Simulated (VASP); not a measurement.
# Core-hole spectrum of BP, part 4 of 5

Wanted: the near-edge structure of BP. The cell has space group F-43m. The start is a cell from a database of measured crystal structures.

VASP 6.6.1, plane waves and PAW; the level of theory is named at each step.

So far. Step 3 (K edge, Wyckoff site P c, full hole): The smoothed xx curve reaches a tenth of its top at about 2092 eV.

### Step 4. K edge, Wyckoff site P c, no hole

This step: supercell core-hole method, LDA, no hole; plane waves and PAW (P, P, B) (VASP 6.6.1).

With CLZ = 0 the final states feel no hole, which shows what the hole does. NBANDS covers the range above the edge.

File INCAR:

```
SYSTEM = BP
PREC = Accurate
ENCUT = 400
EDIFF = 1E-06
NELM = 100
ISMEAR = 0
SIGMA = 0.05
LREAL = Auto
ALGO = Normal
GGA = CA
LWAVE = .FALSE.
LCHARG = .FALSE.
ICORELEVEL = 2
CLNT = 1
CLN = 1
CLL = 0
CLZ = 0
CH_LSPEC = .TRUE.
CH_NEDOS = 1500
CH_SIGMA = 1
NBANDS = 472
```

File POSCAR:

```
BP
1.0
    0.0000000000      6.8070000000      6.8070000000
    6.8070000000      0.0000000000      6.8070000000
    6.8070000000      6.8070000000      0.0000000000
P P B
1 26 27
Direct
    0.2500000000      0.2500000000      0.2500000000
    0.2500000000      0.2500000000      0.5833333333
    0.2500000000      0.2500000000      0.9166666667
    0.2500000000      0.5833333333      0.2500000000
    0.2500000000      0.5833333333      0.5833333333
    0.2500000000      0.5833333333      0.9166666667
    0.2500000000      0.9166666667      0.2500000000
    0.2500000000      0.9166666667      0.5833333333
    0.2500000000      0.9166666667      0.9166666667
    0.5833333333      0.2500000000      0.2500000000
    0.5833333333      0.2500000000      0.5833333333
    0.5833333333      0.2500000000      0.9166666667
    0.5833333333      0.5833333333      0.2500000000
    0.5833333333      0.5833333333      0.5833333333
    0.5833333333      0.5833333333      0.9166666667
    0.5833333333      0.9166666667      0.2500000000
    0.5833333333      0.9166666667      0.5833333333
    0.5833333333      0.9166666667      0.9166666667
    0.9166666667      0.2500000000      0.2500000000
    0.9166666667      0.2500000000      0.5833333333
    0.9166666667      0.2500000000      0.9166666667
    0.9166666667      0.5833333333      0.2500000000
    0.9166666667      0.5833333333      0.5833333333
    0.9166666667      0.5833333333      0.9166666667
    0.9166666667      0.9166666667      0.2500000000
    0.9166666667      0.9166666667      0.5833333333
    0.9166666667      0.9166666667      0.9166666667
    0.0000000000      0.0000000000      0.0000000000
    0.0000000000      0.0000000000      0.3333333333
    0.0000000000      0.0000000000      0.6666666667
    0.0000000000      0.3333333333      0.0000000000
    0.0000000000      0.3333333333      0.3333333333
    0.0000000000      0.3333333333      0.6666666667
    0.0000000000      0.6666666667      0.0000000000
    0.0000000000      0.6666666667      0.3333333333
    0.0000000000      0.6666666667      0.6666666667
    0.3333333333      0.0000000000      0.0000000000
    0.3333333333      0.0000000000      0.3333333333
    0.3333333333      0.0000000000      0.6666666667
    0.3333333333      0.3333333333      0.0000000000
    0.3333333333      0.3333333333      0.3333333333
    0.3333333333      0.3333333333      0.6666666667
    0.3333333333      0.6666666667      0.0000000000
    0.3333333333      0.6666666667      0.3333333333
    0.3333333333      0.6666666667      0.6666666667
    0.6666666667      0.0000000000      0.0000000000
    0.6666666667      0.0000000000      0.3333333333
    0.6666666667      0.0000000000      0.6666666667
    0.6666666667      0.3333333333      0.0000000000
    0.6666666667      0.3333333333      0.3333333333
    0.6666666667      0.3333333333      0.6666666667
    0.6666666667      0.6666666667      0.0000000000
    0.6666666667      0.6666666667      0.3333333333
    0.6666666667      0.6666666667      0.6666666667
```

File KPOINTS:

```
Automatic mesh
0
Gamma
3 3 3
0 0 0
```

Potentials, in the order of the species: P, P and B (PBE family, release 64).

Launch:

```console
$ mpirun -np 8 vasp_std
```

The log of the run:

```text
[... set-up lines as in an earlier step ...]
 entering main loop
       N       E                     dE             d eps       ncg     rms          rms(c)
DAV:   1     0.467719145122E+03    0.46772E+03   -0.62719E+04  3776   0.331E+02
DAV:   2    -0.370253206171E+03   -0.83797E+03   -0.78405E+03  4544   0.102E+02
DAV:   3    -0.405748288849E+03   -0.35495E+02   -0.34845E+02  4472   0.182E+01
DAV:   4    -0.405934915928E+03   -0.18663E+00   -0.18655E+00  4528   0.130E+00
DAV:   5    -0.405935495307E+03   -0.57938E-03   -0.57936E-03  4472   0.822E-02    0.320E+01
DAV:   6    -0.388191320963E+03    0.17744E+02   -0.34941E+00  4344   0.324E+00    0.161E+01
DAV:   7    -0.385204459543E+03    0.29869E+01   -0.29626E+00  4504   0.175E+00    0.543E+00
DAV:   8    -0.384962878373E+03    0.24158E+00   -0.23421E-01  4304   0.587E-01    0.908E-01
DAV:   9    -0.384964107865E+03   -0.12295E-02   -0.24812E-02  4296   0.149E-01    0.548E-01
DAV:  10    -0.384963071596E+03    0.10363E-02   -0.17980E-03  4232   0.419E-02    0.200E-01
DAV:  11    -0.384962929204E+03    0.14239E-03   -0.19042E-04  4400   0.130E-02    0.291E-02
DAV:  12    -0.384962934282E+03   -0.50782E-05   -0.13325E-05  4344   0.326E-03    0.108E-02
DAV:  13    -0.384962934153E+03    0.12925E-06   -0.28895E-07  2664   0.554E-04
   1 F= -.38496293E+03 E0= -.38496293E+03  d E =-.251181E-20
 Starting Core_Hole_Spec
 Ending Core_Hole_Spec
```

Elapsed: 4.7 min, on 8 MPI ranks of AMD EPYC 7R43, shared host; peak memory 1.6 GiB.

Parts of OUTCAR (step 4):

```text
The static configuration has the point symmetry T_d .

 Found      4 irreducible k-points:

   NELECT =     216.0000    total number of electrons

 the core state eigenenergies are
   1-  1s  -2070.5117  2s   -160.8390  2p   -111.2954
   2-  1s  -2070.5117  2s   -160.8390  2p   -111.2954
   3-  1s  -2070.5117  2s   -160.8390  2p   -111.2954
   4-  1s  -2070.5117  2s   -160.8390  2p   -111.2954
   5-  1s  -2070.5117  2s   -160.8390  2p   -111.2954
   6-  1s  -2070.5117  2s   -160.8390  2p   -111.2954
   7-  1s  -2070.5117  2s   -160.8390  2p   -111.2954
   8-  1s  -2070.5117  2s   -160.8390  2p   -111.2954
   9-  1s  -2070.5117  2s   -160.8390  2p   -111.2954
  10-  1s  -2070.5117  2s   -160.8390  2p   -111.2954
  11-  1s  -2070.5117  2s   -160.8390  2p   -111.2954
  12-  1s  -2070.5117  2s   -160.8390  2p   -111.2954
  13-  1s  -2070.5117  2s   -160.8390  2p   -111.2954
  14-  1s  -2070.5117  2s   -160.8390  2p   -111.2954
  15-  1s  -2070.5117  2s   -160.8390  2p   -111.2954
  16-  1s  -2070.5117  2s   -160.8390  2p   -111.2954
  17-  1s  -2070.5117  2s   -160.8390  2p   -111.2954
  18-  1s  -2070.5117  2s   -160.8390  2p   -111.2954
  19-  1s  -2070.5117  2s   -160.8390  2p   -111.2954
  20-  1s  -2070.5117  2s   -160.8390  2p   -111.2954
  21-  1s  -2070.5117  2s   -160.8390  2p   -111.2954
  22-  1s  -2070.5117  2s   -160.8390  2p   -111.2954
  23-  1s  -2070.5117  2s   -160.8390  2p   -111.2954
  24-  1s  -2070.5117  2s   -160.8390  2p   -111.2954
  25-  1s  -2070.5117  2s   -160.8390  2p   -111.2954
  26-  1s  -2070.5117  2s   -160.8390  2p   -111.2954
  27-  1s  -2070.5117  2s   -160.8390  2p   -111.2954
  28-  1s   -165.5281
  29-  1s   -165.5280
  30-  1s   -165.5280
  31-  1s   -165.5280
  32-  1s   -165.5280
  33-  1s   -165.5280
  34-  1s   -165.5280
  35-  1s   -165.5280
  36-  1s   -165.5280
  37-  1s   -165.5280
  38-  1s   -165.5280
  39-  1s   -165.5280
[...]
53-  1s   -165.5280
  54-  1s   -165.5280

 E-fermi :   7.5814

 k-point     1 :       0.0000    0.0000    0.0000
  band No.  band energies     occupation
    ...
    104       5.7877      2.00000
    105       5.7877      2.00000
    106       7.2586      2.00000
    107       7.2586      2.00000
    108       7.2586      2.00000
    109       8.5963      0.00000
    110       8.5963      0.00000
    111       8.5963      0.00000
    112       8.5963      0.00000
    113       8.5963      0.00000
    ...

 k-point     2 :       0.3333    0.0000    0.0000
  band No.  band energies     occupation
    ...
    104       5.7214      2.00000
    105       6.2815      2.00000
    106       6.2815      2.00000
    107       6.9047      2.00000
    108       6.9047      2.00000
    109       8.9614      0.00000
    110       8.9614      0.00000
    111       8.9614      0.00000
    112       9.2899      0.00000
    113       9.2899      0.00000
    ...

  Total      -17.0931598    -17.0931598    -17.0931598      0.0000000      0.0000000     -0.0000000
  in kB      -43.4145884    -43.4145884    -43.4145884      0.0000000      0.0000000     -0.0000000
  external PRESSURE =     -43.4145884 kB  Pullay stress =       0.0000000 kB

 POSITION                                       TOTAL-FORCE (eV/Angst)
 -----------------------------------------------------------------------------------
      3.40350      3.40350      3.40350        -0.000000     -0.000000     -0.000000
      5.67250      5.67250      3.40350        -0.000238     -0.000238      0.000043
      7.94150      7.94150      3.40350         0.000238      0.000238      0.000043
      5.67250      3.40350      5.67250        -0.000238      0.000043     -0.000238
      7.94150      5.67250      5.67250         0.000523     -0.000523     -0.000523
     10.21050      7.94150      5.67250        -0.000043      0.000238     -0.000238
      7.94150      3.40350      7.94150         0.000238      0.000043      0.000238
     10.21050      5.67250      7.94150        -0.000043     -0.000238      0.000238
     12.47950      7.94150      7.94150        -0.000581      0.000581      0.000581
      3.40350      5.67250      5.67250         0.000043     -0.000238     -0.000238
      5.67250      7.94150      5.67250        -0.000523      0.000523     -0.000523
      7.94150     10.21050      5.67250         0.000238     -0.000043     -0.000238
      5.67250      5.67250      7.94150        -0.000523     -0.000523      0.000523
      7.94150      7.94150      7.94150         0.000523      0.000523      0.000523
     10.21050     10.21050      7.94150        -0.000000     -0.000000      0.000620
      7.94150      5.67250     10.21050         0.000238     -0.000238     -0.000043
     10.21050      7.94150     10.21050        -0.000000      0.000620     -0.000000
     12.47950     10.21050     10.21050        -0.000620     -0.000000     -0.000000
      3.40350      7.94150      7.94150         0.000043      0.000238      0.000238
      5.67250     10.21050      7.94150        -0.000238     -0.000043      0.000238
      7.94150     12.47950      7.94150         0.000581     -0.000581      0.000581
      5.67250      7.94150     10.21050        -0.000238      0.000238     -0.000043
      7.94150     10.21050     10.21050         0.000620     -0.000000     -0.000000
     10.21050     12.47950     10.21050        -0.000000     -0.000620     -0.000000
      7.94150      7.94150     12.47950         0.000581      0.000581     -0.000581
     10.21050     10.21050     12.47950        -0.000000     -0.000000     -0.000620
     12.47950     12.47950     12.47950        -0.000581     -0.000581     -0.000581
      0.00000      0.00000      0.00000        -0.000000     -0.000000     -0.000000
      2.26900      2.26900      0.00000         0.000139      0.000139     -0.000079
      4.53800      4.53800      0.00000        -0.000139     -0.000139     -0.000079
      2.26900      0.00000      2.26900         0.000139     -0.000079      0.000139
      4.53800      2.26900      2.26900        -0.000402      0.000402      0.000402
      6.80700      4.53800      2.26900         0.000079     -0.000139      0.000139
      4.53800      0.00000      4.53800        -0.000139     -0.000079     -0.000139
      6.80700      2.26900      4.53800         0.000079      0.000139     -0.000139
      9.07600      4.53800      4.53800         0.000250     -0.000250     -0.000250
      0.00000      2.26900      2.26900        -0.000079      0.000139      0.000139
      2.26900      4.53800      2.26900         0.000402     -0.000402      0.000402
[...]
-----------------------------------------------------------------------------------
    total drift:                                0.000000      0.000000      0.000000

  FREE ENERGIE OF THE ION-ELECTRON SYSTEM (eV)
  ---------------------------------------------------
  free  energy   TOTEN  =      -384.9629341529 eV

  energy  without entropy=     -384.9629341529  energy(sigma->0) =     -384.96293415

[... 8 parts as in an earlier step ...]

[... 2 further parts left out ...]
```

This step gave:

```yaml
free_energy_toten: -384.9629 eV
fermi_energy: 7.581 eV
pressure: -4.341 GPa
```

Smoothed further by a Gaussian, to a width of roughly 2 to 2.4 eV in all; heights scale with one over the cell volume; the energy axis is the program's own, and the fall at its high end is where NBANDS ends. Imaginary dielectric function times 10^5, xx against photon energy; read off at these points:

```tsv
photon energy (eV)	imaginary dielectric function times 10^5, xx
2090.00	1.2e-4
2092.50	0.0202
2095.00	0.174
2097.05	0.317
2097.50	0.314
2100.00	0.279
2102.50	0.203
2105.00	0.161
2107.50	0.266
2108.98	0.476
2110.00	0.379
2112.50	0.175
2115.00	0.171
2117.50	0.141
2120.00	0.114
2122.50	0.0104
2125.00	1.2e-5
```

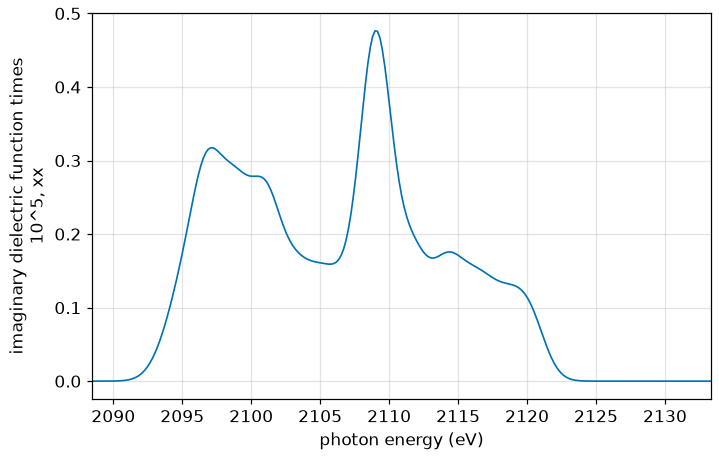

Imaginary dielectric function times 10^5, xx against photon energy.

The smoothed xx curve reaches a tenth of its top at about 2093 eV.

### Step 5. K edge, one more run

This step: supercell core-hole method, LDA; plane waves and PAW (P, P, B) (VASP 6.6.1).

A run with a slip in its input follows, to show how it looks in the output.

INCAR, as its differences from that of step 4:

```diff
@@ -4,3 +4,3 @@
 EDIFF = 1E-06
-NELM = 100
+NELM = 60
 ISMEAR = 0
@@ -16,6 +16,6 @@
 CLL = 0
-CLZ = 0
+CLZ = 1
 CH_LSPEC = .TRUE.
 CH_NEDOS = 1500
-CH_SIGMA = 1
+CH_SIGMA = 3
 NBANDS = 472
```

POSCAR is that of step 4.

KPOINTS is that of step 4.

Launch:

```console
$ mpirun -np 8 vasp_std
```

The log of the run:

```text
[... set-up lines as in an earlier step ...]
 entering main loop
       N       E                     dE             d eps       ncg     rms          rms(c)
DAV:   1     0.514600735812E+03    0.51460E+03   -0.63047E+04  3776   0.332E+02
DAV:   2    -0.337786259395E+03   -0.85239E+03   -0.79691E+03  4536   0.103E+02
DAV:   3    -0.375169995763E+03   -0.37384E+02   -0.36700E+02  4448   0.187E+01
DAV:   4    -0.375385091215E+03   -0.21510E+00   -0.21501E+00  4512   0.140E+00
DAV:   5    -0.375385959000E+03   -0.86778E-03   -0.86776E-03  4472   0.935E-02    0.165E+02
DAV:   6    -0.353248819568E+03    0.22137E+02   -0.54575E+00  4336   0.402E+00    0.257E+01
DAV:   7    -0.350488703697E+03    0.27601E+01   -0.49392E+00  4384   0.186E+00    0.108E+01
DAV:   8    -0.349828589205E+03    0.66011E+00   -0.42869E-01  4344   0.748E-01    0.747E+00
DAV:   9    -0.349833132445E+03   -0.45432E-02   -0.70126E-02  4496   0.227E-01    0.322E+00
DAV:  10    -0.349830454724E+03    0.26777E-02   -0.21130E-03  4368   0.683E-02    0.985E-01
DAV:  11    -0.349829883470E+03    0.57125E-03   -0.19324E-03  4200   0.382E-02    0.843E-01
DAV:  12    -0.349829908649E+03   -0.25179E-04   -0.91132E-05  4456   0.855E-03    0.238E-01
DAV:  13    -0.349829896766E+03    0.11883E-04   -0.77493E-06  4240   0.270E-03    0.149E-01
DAV:  14    -0.349829896463E+03    0.30357E-06   -0.28010E-06  4448   0.159E-03
   1 F= -.34982990E+03 E0= -.34982647E+03  d E =-.685375E-02
 Starting Core_Hole_Spec
 Ending Core_Hole_Spec
```

It took 5.1 min on 8 MPI ranks; peak memory 1.6 GiB; 41 min of CPU time.

[end of part 4 of 5]

[Lines on the potential files, build, host, timing and source positions are cut from VASP's logs without a mark.]

[Logs are printed without paths, hosts, clocks, repeated set-up lines and the standing remarks that a program may print on its own settings, such as how far it seeks lower states.]

[Hosts, paths, dates, database ids (printed as entryN), source tags and the programs' standing remarks are cut or masked in the printed files.]
